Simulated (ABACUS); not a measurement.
Ca: band-structure run

- system: Ca (Fm-3m, 1 atom in the cell)
- method: Kohn-Sham DFT of a periodic cell, PBE, SPMS ONCV 1.0 PBE, no spin polarisation (ABACUS 3.10.1)

The structure derives from an entry of the Crystallography Open Database. It belongs to a series of runs on one base structure; here: bands on the converged density.

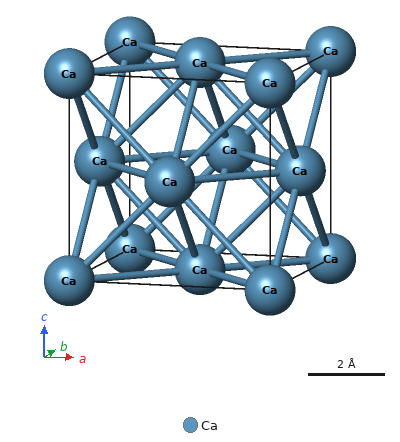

Fig. 1: The structure as given in the input (ball-and-stick view of the cell 4 times as large as that of the calculation, set on its symmetry axes, seen slightly off an axis). Near neighbours in the crystal (not all of them lie inside the picture): Ca has 12 Ca at 3.95 Å.

The input:
```
INPUT_PARAMETERS
suffix              Ca
calculation         nscf
basis_type          lcao
pseudo_dir          ./
orbital_dir         ./
symmetry            -1
dft_functional      pbe
ecutwfc             100.0
pseudo_rcut         10
nspin               1
nbands              15
ks_solver           genelpa
smearing_method     fd
smearing_sigma      0.00367493
scf_thr             1e-07
scf_nmax            100
mixing_type         broyden
mixing_beta         0.7
init_chg            file
out_band            1
```

File STRU:
```
ATOMIC_SPECIES
Ca 40.0780 20_Ca_10_2.3_2.7_pbe_n_v1.0.upf

NUMERICAL_ORBITAL
Ca_confined-atom_9au_4s3p3d1f.orb

LATTICE_CONSTANT
1.8897261246

LATTICE_VECTORS
-2.7942000000 0.0000000000 2.7942000000
0.0000000000 2.7942000000 2.7942000000
-2.7942000000 2.7942000000 0.0000000000

ATOMIC_POSITIONS
Direct

Ca
0.0
1
0.0000000000 0.0000000000 0.0000000000 1 1 1
```

File KPT:
```
K_POINTS
12
Line
0.00000000 0.00000000 0.00000000 10 // G
0.50000000 0.00000000 0.50000000 10 // X
0.50000000 0.25000000 0.75000000 10 // W
0.37500000 0.37500000 0.75000000 10 // K
0.00000000 0.00000000 0.00000000 10 // G
0.50000000 0.50000000 0.50000000 10 // L
0.62500000 0.25000000 0.62500000 10 // U
0.50000000 0.25000000 0.75000000 10 // W
0.50000000 0.50000000 0.50000000 10 // L
0.37500000 0.37500000 0.75000000 1 // K
0.62500000 0.25000000 0.62500000 10 // U
0.50000000 0.00000000 0.50000000 1 // X
```

Command:
```bash
OMP_NUM_THREADS=1 mpirun -np 4 abacus > log
```

What the program printed:
```
ABACUS v3.10.1

               Atomic-orbital Based Ab-initio Computation at UStc

 ------------------------------------------------------------------------------------

 READING GENERAL INFORMATION
                           global_out_dir = OUT.Ca/
                           global_in_card = INPUT
                               pseudo_dir = ./
                              orbital_dir = ./
                                    DSIZE = 4
                                    GSIZE = 1

 READING UNITCELL INFORMATION
                                    ntype = 1
                  lattice constant (Bohr) = 1.88973
              lattice constant (Angstrom) = 1

 READING ATOM TYPE 1
                               atom label = Ca
                      L=0, number of zeta = 4
                      L=1, number of zeta = 3
                      L=2, number of zeta = 3
                      L=3, number of zeta = 1
             number of atom for this type = 1

                        TOTAL ATOM NUMBER = 1
DIRECT COORDINATES
    atom                   x                   y                   z     mag                  vx                  vy                  vz
taud_Ca1            0.0000000000        0.0000000000        0.0000000000  0.0000        0.0000000000        0.0000000000        0.0000000000

                          Volume (Bohr^3) = 294.442
                             Volume (A^3) = 43.6317

 Lattice vectors: (Cartesian coordinate: in unit of a_0)
              -2.7942                  +0             +2.7942
                   +0             +2.7942             +2.7942
              -2.7942             +2.7942                  +0
 Reciprocal vectors: (Cartesian coordinate: in unit of 2 pi/a_0)
            -0.178942           -0.178942           +0.178942
            +0.178942           +0.178942           +0.178942
            -0.178942           +0.178942           -0.178942
 The esolver type has been set to : ksdft_lcao

                PAO radial cut off (Bohr) = 10

 Read in pseudopotential file is 20_Ca_10_2.3_2.7_pbe_n_v1.0.upf
                     pseudopotential type = NC
          exchange-correlation functional = PBE
                 nonlocal core correction = 1
                        valence electrons = 10
                                     lmax = 2
                           number of zeta = 3
                     number of projectors = 6
                           L of projector = 0
                           L of projector = 0
                           L of projector = 1
                           L of projector = 1
                           L of projector = 2
                           L of projector = 2
     initial pseudo atomic orbital number = 5

 SETUP THE ELECTRONS NUMBER
            electron number of element Ca = 10
      total electron number of element Ca = 10
            AUTOSET number of electrons:  = 10
                           occupied bands = 5
                                   NLOCAL = 35
                                   NBANDS = 15
                                   NBANDS = 15
                                   NLOCAL = 35

%%%%%%%%%%%%%%%%%%%%%%%%%%%%%%%%%%%%%%%%%%%%%%%%%%%%%%%%%%%%%%%%%%%%%%%%%%%%%%%%%%%%%%%%%%%%%%%%%%%%%%%%%%
 Warning: the number of valence electrons in pseudopotential > 2 for Ca: [Ar] 4s2
 Pseudopotentials with additional electrons can yield (more) accurate outcomes, but may be less efficient.
 If you're confident that your chosen pseudopotential is appropriate, you can safely ignore this warning.
%%%%%%%%%%%%%%%%%%%%%%%%%%%%%%%%%%%%%%%%%%%%%%%%%%%%%%%%%%%%%%%%%%%%%%%%%%%%%%%%%%%%%%%%%%%%%%%%%%%%%%%%%%

 SETUP THE PLANE WAVE BASIS
 energy cutoff for charge/potential (unit:Ry) = 400
            fft grid for charge/potential = [ 48, 48, 48 ]
                        fft grid division = [ 4, 4, 4 ]
        big fft grid for charge/potential = [ 12, 12, 12 ]
                                     nbxx = 432
                                     nrxx = 27648

 SETUP PLANE WAVES FOR CHARGE/POTENTIAL
                    number of plane waves = 39693
                         number of sticks = 1531

 PARALLEL PW FOR CHARGE/POTENTIAL
     PROC   COLUMNS(POT)             PW
        1            382           9922
        2            383           9923
        3            383           9924
        4            383           9924
 --------------- sum -------------------
        4           1531          39693
                            number of |g| = 378
                                  max |g| = 36.1189
                                  min |g| = 0.0960608

----------- Double Check Mixing Parameters Begin ------------
mixing_type: broyden
mixing_beta: 0.7
mixing_gg0: 1
mixing_gg0_min: 0.1
mixing_ndim: 8
----------- Double Check Mixing Parameters End ------------

 SETUP K-POINTS
                                    nspin = 1
                                   nkstot = 102
K-POINTS DIRECT COORDINATES
 KPOINTS    DIRECT_X    DIRECT_Y    DIRECT_Z  WEIGHT
       1  0.00000000  0.00000000  0.00000000  1.0000
       2  0.05000000  0.00000000  0.05000000  1.0000
       3  0.10000000  0.00000000  0.10000000  1.0000
       4  0.15000000  0.00000000  0.15000000  1.0000
       5  0.20000000  0.00000000  0.20000000  1.0000
       6  0.25000000  0.00000000  0.25000000  1.0000
       7  0.30000000  0.00000000  0.30000000  1.0000
       8  0.35000000  0.00000000  0.35000000  1.0000
       9  0.40000000  0.00000000  0.40000000  1.0000
      10  0.45000000  0.00000000  0.45000000  1.0000
      11  0.50000000  0.00000000  0.50000000  1.0000
      12  0.50000000  0.02500000  0.52500000  1.0000
      13  0.50000000  0.05000000  0.55000000  1.0000
      14  0.50000000  0.07500000  0.57500000  1.0000
      15  0.50000000  0.10000000  0.60000000  1.0000
      16  0.50000000  0.12500000  0.62500000  1.0000
      17  0.50000000  0.15000000  0.65000000  1.0000
      18  0.50000000  0.17500000  0.67500000  1.0000
      19  0.50000000  0.20000000  0.70000000  1.0000
      20  0.50000000  0.22500000  0.72500000  1.0000
      21  0.50000000  0.25000000  0.75000000  1.0000
      22  0.48750000  0.26250000  0.75000000  1.0000
      23  0.47500000  0.27500000  0.75000000  1.0000
      24  0.46250000  0.28750000  0.75000000  1.0000
      25  0.45000000  0.30000000  0.75000000  1.0000
      26  0.43750000  0.31250000  0.75000000  1.0000
      27  0.42500000  0.32500000  0.75000000  1.0000
      28  0.41250000  0.33750000  0.75000000  1.0000
      29  0.40000000  0.35000000  0.75000000  1.0000
      30  0.38750000  0.36250000  0.75000000  1.0000
[... 72 further k points ...]

           k-point number in this process = 102
       minimum distributed K point number = 102

[... K-POINTS CARTESIAN COORDINATES: 102 rows ...]

[... K-POINTS DIRECT COORDINATES: 102 rows ...]

 SETUP PLANE WAVES FOR WAVE FUNCTIONS
     energy cutoff for wavefunc (unit:Ry) = 100
              fft grid for wave functions = [ 48, 48, 48 ]
                    number of plane waves = 5985
                         number of sticks = 433

 PARALLEL PW FOR WAVE FUNCTIONS
     PROC   COLUMNS(POT)             PW
        1            109           1498
        2            108           1495
        3            108           1497
        4            108           1495
 --------------- sum -------------------
        4            433           5985

 SET NONLOCAL PSEUDOPOTENTIAL PROJECTORS
 max number of nonlocal projetors among all species is 6

 -------------------------------------------
 NONSELF-CONSISTENT
 -------------------------------------------

 SETUP SEARCHING RADIUS FOR PROGRAM TO SEARCH ADJACENT ATOMS
                  longest orb rcut (Bohr) = 9
   longest nonlocal projector rcut (Bohr) = 2.7
                     search radius (Bohr) = 23.4
              searching radius is (Bohr)) = 23.4
         searching radius unit is (Bohr)) = 1.89
                         PeriodicBoundary = 1
                        Radius(unit:lat0) = 12.4
                                   glayer = [ 5, 5, 5 ]
                             glayer_minus = [ 4, 4, 4 ]

Find the coordinate range of the input atom(unit:lat0).
                                  min_tau = [ -22.4, -22.4, -22.4 ]
                                  max_tau = [ 22.4, 22.4, 22.4 ]
                                BoxNumber = [ 9, 9, 9 ]

 SETUP EXTENDED REAL SPACE GRID FOR GRID INTEGRATION
                          real space grid = [ 48, 48, 48 ]
                 big cell numbers in grid = [ 12, 12, 12 ]
             meshcell numbers in big cell = [ 4, 4, 4 ]
                        extended fft grid = [ 18, 18, 18 ]
                dimension of extened grid = [ 49, 49, 49 ]
                            UnitCellTotal = 125
              Atom number in sub-FFT-grid = 1
    Local orbitals number in sub-FFT-grid = 35
                                ParaV.nnr = 27540
                                 init_chg = file
 try to read charge from file
 Read in the charge density: OUT.Ca//Ca-CHARGE-DENSITY.restart

 LCAO ALGORITHM --------------- ION=   1  ELEC=   1--------------------------------
[... levels at 102 k points of this process ...]

 Density error is 0.00000000000
----------------------------------------------------------
     Energy           Rydberg                 eV
----------------------------------------------------------
 E_KohnSham     -77.5502590185       -1055.1254040276
 E_KS(sigma->0) -77.5493728777       -1055.1133474630
 E_Harris       -77.5502590185       -1055.1254040276
 E_band         -13.0133651175       -177.0559157526
 E_one_elec     -39.4569504176       -536.8393513832
 E_Hartree      20.0958086149        273.4175030795
 E_xc           -14.7723330382       -200.9879020733
 E_Ewald        -43.4150118958       -590.6915405213
 E_entropy(-TS) -0.0017722817        -0.0241131292
 E_descf        0.0000000000         0.0000000000
 E_exx          0.0000000000         0.0000000000
 E_Fermi        0.3564771892         4.8501209802
----------------------------------------------------------

 charge density convergence is achieved
 final etot is -1055.1254040 eV
 EFERMI = 4.8501209802 eV

 STATE ENERGY(eV) AND OCCUPATIONS    NSPIN == 1
 1/102 kpoint (Cartesian) = 0.0000 0.0000 0.0000 (1233 pws)
       1       -37.3746      0.0196078
       2       -18.2833      0.0196078
       3       -18.2833      0.0196078
       4       -18.2833      0.0196078
       5       0.826765      0.0196078
       6        7.05169    1.47852e-21
       7        7.05169    1.47852e-21
       8        7.05169    1.47852e-21
       9        8.06606    2.28613e-30
      10        8.06606    2.28613e-30
      11        13.7601    7.96087e-80
      12        15.6578        0.00000
      13        15.6578        0.00000
      14        15.6578        0.00000
      15        19.2617        0.00000

 2/102 kpoint (Cartesian) = -0.017894 0.0000 0.0000 (1245 pws)
       1       -37.3742      0.0196078
       2       -18.2862      0.0196078
       3       -18.2844      0.0196078
       4       -18.2844      0.0196078
       5       0.882148      0.0196078
       6        6.99454    4.63672e-21
       7        7.07297    9.66142e-22
       8        7.07297    9.66142e-22
       9        8.01214    6.72109e-30
      10        8.08025    1.72136e-30
      11        13.8353    1.76938e-80
      12        15.4760        0.00000
      13        15.5533        0.00000
      14        15.5533        0.00000
      15        19.1283        0.00000

 3/102 kpoint (Cartesian) = -0.035788 0.0000 0.0000 (1244 pws)
       1       -37.3731      0.0196078
       2       -18.2947      0.0196078
       3       -18.2876      0.0196078
       4       -18.2876      0.0196078
       5        1.04684      0.0196078
       6        6.83619    1.10062e-19
       7        7.13740    2.66286e-22
       8        7.13740    2.66286e-22
       9        7.85421    1.58200e-28
      10        8.12183    7.49366e-31
      11        14.0423    2.81958e-82
      12        15.1101        0.00000
      13        15.2281        0.00000
      14        15.2281        0.00000
      15        18.7988        0.00000

 4/102 kpoint (Cartesian) = -0.053683 0.0000 0.0000 (1243 pws)
       1       -37.3714      0.0196078
       2       -18.3077      0.0196078
       3       -18.2925      0.0196078
       4       -18.2925      0.0196078
       5        1.31641      0.0196078
       6        6.60858    1.04376e-17
       7        7.24662    2.99700e-23
       8        7.24662    2.99700e-23
       9        7.60597    2.26691e-26
      10        8.18781    2.00265e-31
      11        14.3331    8.40121e-85
      12        14.6989    5.58786e-88
      13        14.6989    5.58786e-88
      14        14.7773    1.16417e-88
      15        17.4270        0.00000

 5/102 kpoint (Cartesian) = -0.071577 0.0000 0.0000 (1243 pws)
       1       -37.3693      0.0196078
       2       -18.3239      0.0196078
       3       -18.2987      0.0196078
       4       -18.2987      0.0196078
       5        1.68311      0.0196078
       6        6.34840    1.89906e-15
       7        7.29284    1.18911e-23
       8        7.40261    1.32362e-24
       9        7.40261    1.32362e-24
      10        8.27308    3.63928e-32
      11        14.0383    3.05220e-82
      12        14.0383    3.05220e-82
      13        14.5346    1.49311e-86
      14        14.6475    1.56119e-87
      15        16.0651        0.00000

 6/102 kpoint (Cartesian) = -0.089471 0.0000 0.0000 (1247 pws)
       1       -37.3670      0.0196078
       2       -18.3416      0.0196078
       3       -18.3055      0.0196078
       4       -18.3055      0.0196078
       5        2.13469      0.0196078
       6        6.08730    3.51879e-13
       7        6.94771    1.18314e-20
       8        7.60676    2.23142e-26
       9        7.60676    2.23142e-26
      10        8.37042    5.19357e-33
      11        13.3234    4.94499e-76
      12        13.3234    4.94499e-76
      13        14.2205    7.99144e-84
      14        14.9318        0.00000
      15        14.9458        0.00000

[... levels at 96 further k points ...]

 --------------------------------------------
 !FINAL_ETOT_IS -1055.125404027552 eV
 --------------------------------------------

 Output bands in file: OUT.Ca/BANDS_1.dat
```

Standard output:
```
ABACUS
v3.10.1

               Atomic-orbital Based Ab-initio Computation at UStc

%%%%%%%%%%%%%%%%%%%%%%%%%%%%%%%%%%%%%%%%%%%%%%%%%%%%%%%%%%%%%%%%%%%%%%%%%%%%%%%%%%%%%%%%%%%%%%%%%%%%%%%%%
 Warning: the number of valence electrons in pseudopotential > 2 for Ca: [Ar] 4s2
 Pseudopotentials with additional electrons can yield (more) accurate outcomes, but may be less efficient.
 If you're confident that your chosen pseudopotential is appropriate, you can safely ignore this warning.
%%%%%%%%%%%%%%%%%%%%%%%%%%%%%%%%%%%%%%%%%%%%%%%%%%%%%%%%%%%%%%%%%%%%%%%%%%%%%%%%%%%%%%%%%%%%%%%%%%%%%%%%%

 UNIFORM GRID DIM        : 48 * 48 * 48
 UNIFORM GRID DIM(BIG)   : 12 * 12 * 12
 ---------------------------------------------------------
 ---------------------------------------------------------
 SPIN    KPOINTS         PROCESSORS  THREADS     NBASE
 1       102             4           4           35
 ---------------------------------------------------------
 Use Systematically Improvable Atomic bases
 ---------------------------------------------------------
 ELEMENT ORBITALS        NBASE       NATOM       XC
 Ca      4s3p3d1f-9au    35          1
 ---------------------------------------------------------
 Initial plane wave basis and FFT box
 ---------------------------------------------------------
 -------------------------------------------
 NONSELF-CONSISTENT :
 -------------------------------------------
 START CHARGE      : file
 ITER       ETOT/eV          EDIFF/eV         DRHO     TIME/s
 GE1     -1.05512540e+03   0.00000000e+00   0.0000e+00   0.50
```

Summary:

```json
{"quantity": "outcome", "value": "converged"}
{"quantity": "space group (tolerance 0.01 Å)", "value": "Fm-3m (225)"}
{"quantity": "electrons treated", "value": "10"}
{"quantity": "Fermi energy of the self-consistent step", "value": "4.803 eV"}
{"quantity": "hardware", "value": "4 threads of AMD EPYC (Zen 4), 16 GiB of memory available, shared host"}
{"quantity": "wall time", "value": "1 s (CPU time 3.5 s)"}
{"quantity": "peak memory", "value": "0.44 GiB"}
```

Remarks:

Points of doubt noted for this run: home made orbitals.
